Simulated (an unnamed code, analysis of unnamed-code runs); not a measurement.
# Charge state −1 of V_Li (site 2) in Li9S3N (Pm-3m), part 2 of 2

One charge state (−1) of a vacancy in Li9S3N (Pm-3m), run in a cell of 104 host atoms with 1 Li taken out.

unnamed code; plane-wave PAW DFT, PBEsol; relaxation and single points of a defect supercell at fixed charge in a uniform background.

So far: The starting structure; Relaxation, PBEsol.

## 3. Single point on the relaxed structure

Level of this step: plane-wave PAW DFT, PBEsol; single point of a charged defect supercell on the structure relaxed with PBEsol (unnamed code).

This run also reports how far each state near the gap is spread.

File qm1.point/input.yaml:

```yaml
crystal:
  checkpoint: "../qm1.relax_smeared.run"
  host: checkpoint
total_charge: -1
basis:
  ecutwfc: 420
  xc_grid: 2
hamiltonian:
  xc: pbesol
kpoints:
  mp_grid: { grid: [1, 1, 1] }
scf:
  occupations: { method: fermi_dirac, width: 0.01 }
  max_iter: 100
output:
  forces: true
  eigenvalues: true
  charged_corrections:
    epsilon: 4.54
    static_epsilon: 11.18
    defect_position: [0.75, 0.75, 0.75]
  eigenstates: { localisation: true }
  populations: true
  band_densities: [{ bands: [v1, v1] }, { bands: [c1, c1] }]
  write_density: true
  write_potential: true
  volumetric_format: npy
checkpoint:
  read: "../qm1.relax_smeared.run"
  write: "../qm1.point.run"
  compress: false
  write_wavefunctions: false
  write_every: 100000
```

On the command line:

```console
$ dft run input.yaml --threads 4 --pin off --max-ram 7536MiB --backend cpu --events-out ev --progress --plain --runs-dir out
```

Numbers of over 12 decimals in the logs are rounded to 6 here.

Output:

```text
[...]
crystal.checkpoint: the structure is that of <dir>, a `relax` run, at its step 5: its result, under pbesol at a charge of -1 e; 103 atoms read, 0 with a starting moment; crystal.structure_sha256 for this input is
[...]
Crystal: 103 atoms, lattice volume = 1298.402 Å³
Basis set: ecut = 420 eV, 25413 PW (Γ), exchange–correlation on 150×150×150 points (8 copies of the dense FFT grid, shifted against one another)
Bands: 302, of which v1, the nominal top of the filled ones, is band 199 counted from 1 (198 counted from 0)
Symmetry: 1 space group operations
[...]
k-points: 1
[...]
SCF iter   1: F=—  HF=-38783.074618 eV  |F-HF|=—  |Δ(HF+E_count)|=         —  Δρ=1.75e-8  dr2=2.32e-12  ethr=1.00e-12  ⟨swp⟩=3.0  Hψ=699  notcnv=0
[...]
SCF iter   6: F=-38783.074618 eV  HF=-38783.074618 eV  |F-HF|=7.28e-12  |Δ(HF+E_count)|=  7.28e-12  Δρ=1.31e-11  dr2=4.10e-18  ethr=1.00e-12  ⟨swp⟩=1.0  Hψ=512  notcnv=0
SCF 1 converged in 6 iterations: F = -38783.074618 eV  dr2 = 4.10e-18
[...]
SCF converged after 6 iterations
Free energy (F): -38783.074618 eV
[...]
Internal energy: -38783.074618 eV  (E = F + TS)
E sigma→0 (E₀):  -38783.074618 eV
Fermi energy:    4.809923 eV
[...]
--- Forces (eV/Å), atoms counted from 1 ---
  atom   1  Li     0.00019269    -0.00049247     0.00044591
  atom   2  Li     0.00017013    -0.00026822    -0.00056792
  [... 47 atoms left out ...]
  atom  50  S      0.00048945    -0.00035588    -0.00019203
  [... 26 atoms left out ...]
  atom  77  S     -0.00053388     0.00026396     0.00009151
  [... 14 atoms left out ...]
  atom  92  Li    -0.00013241    -0.00038696     0.00015370
  atom  93  Li    -0.00060875    -0.00104792    -0.00042106
  atom  94  Li     0.00008587     0.00008176    -0.00009752
  atom  95  Li    -0.00009054    -0.00002450     0.00010752
  atom  96  Li    -0.00009004    -0.00048561    -0.00021893
  atom  97  Li     0.00027312     0.00038900    -0.00022254
  atom  98  Li    -0.00060197     0.00026652     0.00027570
  atom  99  Li    -0.00040694    -0.00017859     0.00009989
  [... 4 atoms left out ...]
  max |Σ_I F_I| component: 4.92e-6 eV/Å
--- Charged-cell corrections in eV (Makov–Payne, q = -1.000 e, ε = 4.540 of the electrons, 11.180 with the ions) ---
[...]
E_corr1          = +0.412447  (monopole, q²α_M/2εL)
  F Makov-Payne    = n/a  (the rows are of the electrons' constant alone; dft place-levels tells what screens the charge)
[...]
--- Band table (eV) ---
[...]
--- Löwdin populations: 103 sites ---
  site symbol       q [e]
     0     Li      2.3606
     1     Li      2.3606
  [... 47 atoms left out ...]
    49      S      7.1152
  [... 26 atoms left out ...]
    76      S      7.1152
  [... 14 atoms left out ...]
    91     Li      2.3565
    92     Li      2.3565
    93     Li      2.3565
    94     Li      2.3565
    95     Li      2.3565
    96     Li      2.3565
    97     Li      2.3565
    98     Li      2.3565
  [... 4 atoms left out ...]
  spilling = 0.015896 (of n_electrons = 398.000000)
--- Band densities, each state counted as filled ---
  window                                       electrons  max residual (eV)  cut levels
  bands: [v1, v1]                               2.000000            2.0e-10           1
  bands: [c1, c1]                               2.000000             1.3e-9           1
```

Run time: 11 s. Hardware: 4 threads of Arm Neoverse V2, shared host; peak memory 1.5 GiB.

In the SCF lines HF is the Harris–Foulkes energy and dr2 the Hartree energy of the density residual, in eV; the loop may stop once dr2 is under the threshold and the program's other checks hold. Hψ counts applications of the Hamiltonian.

States next to the filling edge at the first k-point, on the run's own zero (eigenstates.tsv). The participation number counts the atoms that a state is spread over, of 103; bands count from 0.

| spin | band | energy (eV) | occupation | participation | largest share on | share |
| --- | --- | --- | --- | --- | --- | --- |
| both | 193 | 3.520 | 2.00 | 19.9 | N39 | 0.08 |
| both | 194 | 3.520 | 2.00 | 20.0 | N52 | 0.08 |
| both | 195 | 3.520 | 2.00 | 20.0 | N13 | 0.08 |
| both | 196 | 3.638 | 2.00 | 25.8 | N52 | 0.07 |
| both | 197 | 3.638 | 2.00 | 25.8 | N103 | 0.07 |
| both | 198 | 3.638 | 2.00 | 25.8 | N39 | 0.07 |
| both | 199 | 5.978 | 0.00 | 87.7 | Li3 | 0.01 |
| both | 200 | 5.978 | 0.00 | 87.7 | Li1 | 0.01 |
| both | 201 | 6.604 | 0.00 | 70.4 | Li7 | 0.03 |
| both | 202 | 7.282 | 0.00 | 93.5 | Li7 | 0.02 |
| both | 203 | 7.544 | 0.00 | 89.4 | Li46 | 0.02 |

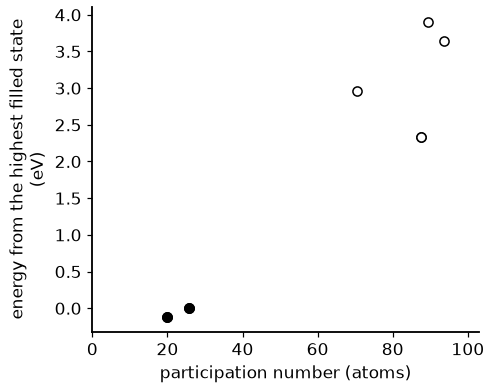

States next to the filling edge at the first k-point: energy against spread. Filled marks are occupied, open marks empty.

Under PBEsol at the zone centre alone, the highest filled state is spread over 26 of 103 atoms, and the lowest empty one, 2.34 eV above it, is spread over 88 of 103 atoms.

Valence electrons by atom (Löwdin), nearest atoms first, with the excess over far atoms of the same element, which can also hold differences between inequivalent host sites (the log counts sites from 0):

```csv
atom,distance from the centre (Å),electrons,excess
Li97,2.54,2.356,-0.007
Li94,2.55,2.356,-0.007
Li98,2.55,2.357,-0.007
Li95,2.55,2.357,-0.007
Li96,2.55,2.357,-0.007
Li92,2.55,2.357,-0.007
Li93,2.55,2.357,-0.007
Li99,2.55,2.357,-0.007
```

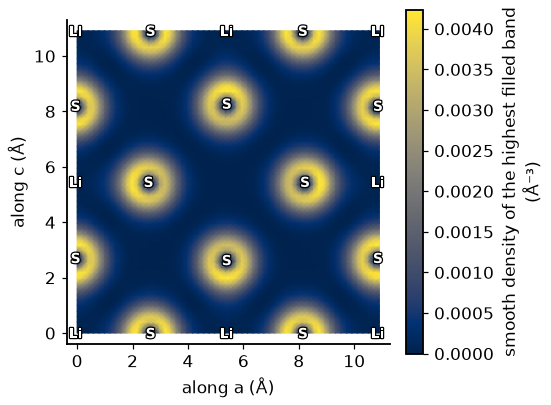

Smooth density of the highest filled band in the ac plane at fractional y = 0.750, through the centre, with atoms of Li and S within 0.45 Å of it.

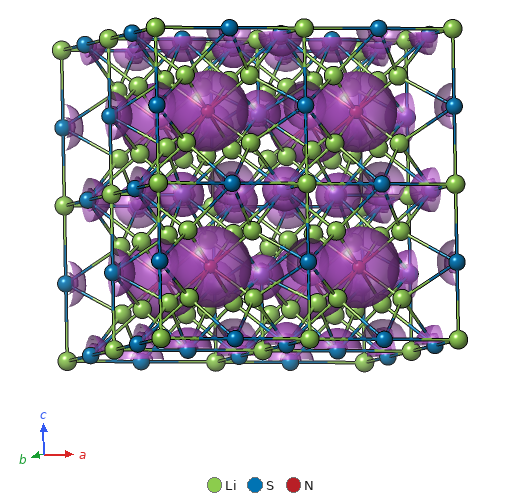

Surface of smooth density of the highest filled band = 0.003 Å⁻³, which holds about 70 % of the integral of its size.

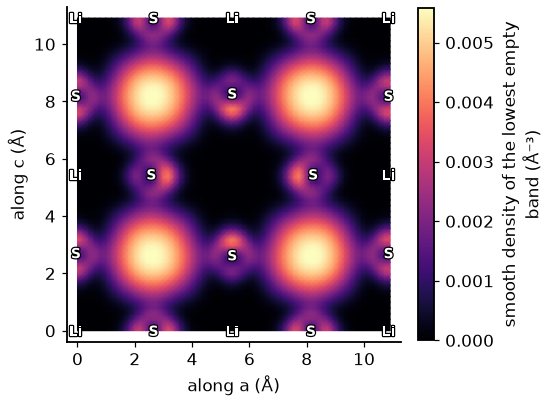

Smooth density of the lowest empty band in the ac plane at fractional y = 0.750, through the centre, with atoms of Li and S within 0.45 Å of it.

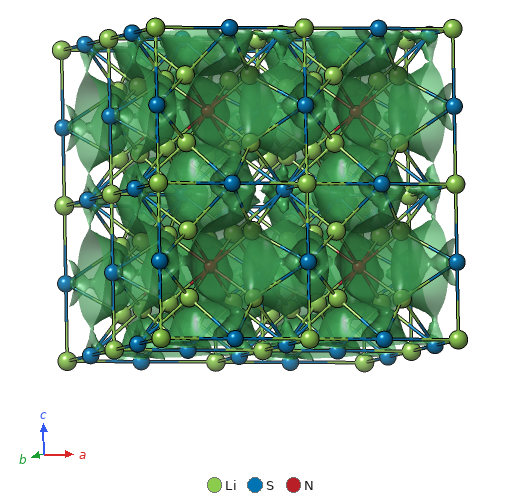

Surface of smooth density of the lowest empty band = 0.0019 Å⁻³, which holds about 70 % of the integral of its size.

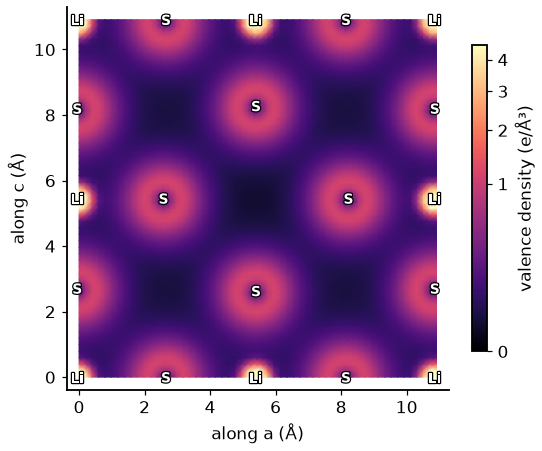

Valence density in the ac plane at fractional y = 0.750, through the centre, with atoms of Li and S within 0.45 Å of it. It is the smooth field of the valence electrons, not physical close to the nuclei. The colour scale is stretched toward low values.

From the caveats of place-levels on the PBEsol run of this state at the zone centre alone, each cut to its opening words:

- charge −1: it parts from the run at its places by a charge that spreads by about 5.3 Å along one vector (1.9 Å or more is wide), by its potential at epsilon 4.54, taken [...]
- charge −1: its only k-point is the zone centre, where a defect's energies can be off by tenths of an eV or more

## 4. Summary of results

```
charge                                                                 : −1
total moment                                                           : none, the run has no spin polarisation
energy gained in the first finished relaxation of this state as set up : 0.94 eV, from the randomly displaced start
largest displacement from the ideal sites                              : 0.13 Å
atoms nearest to the centre                                            : Li 2.54, Li 2.55, Li 2.55, Li 2.55, Li 2.55, Li 2.55, Li 2.55, Li 2.55 Å
highest filled state at the first k-point                              : spread over 26 of 103 atoms
lowest empty state at the first k-point                                : 2.34 eV above it, spread over 88 of 103 atoms
```

At charge −1 the cell relaxes by 0.94 eV from its start (a figure that depends in part on that start) in its first finished relaxation; after the last one (PBEsol) atoms stand up to 0.13 Å from the ideal sites; at the first k-point the highest filled state is spread over 26 of 103 atoms and the lowest empty one lies 2.34 eV above it. place-levels (PBEsol) holds charge −1 at 0 μB, and puts (0/−1) at 0.16 eV above the valence top, with a gap of 2.37 eV. The energy fell by 0.942 eV from the randomly displaced start; against the sites as typed, Li93 ends farthest off, by 0.13 Å, once the mean shift is taken out. Against a neutral run at the same places, place-levels reads the difference in charge as wide (5.27 Å where it is widest against the cell, wide from 1.89 Å); the carrier so read can be that of either run. Limits: sampling at the zone centre alone can move energies of charged and open-shell states by tenths of an eV or more in cells of this size; PBEsol makes the gap too small and tends to spread out bound carriers.

[Logs are printed without paths, hosts, clocks, repeated set-up lines and the standing remarks that a program may print on its own settings, such as how far it seeks lower states.]

[Hosts, paths, dates, database ids (printed as entryN), source tags and the programs' standing remarks are cut or masked in the printed files.]

[A defect's name tells the site on which it was built; relaxed atoms can leave that site.]

[For some hosts the program warned that the k-mesh of the response run may be too coarse for force constants and the static dielectric constant; such warnings are not shown here.]
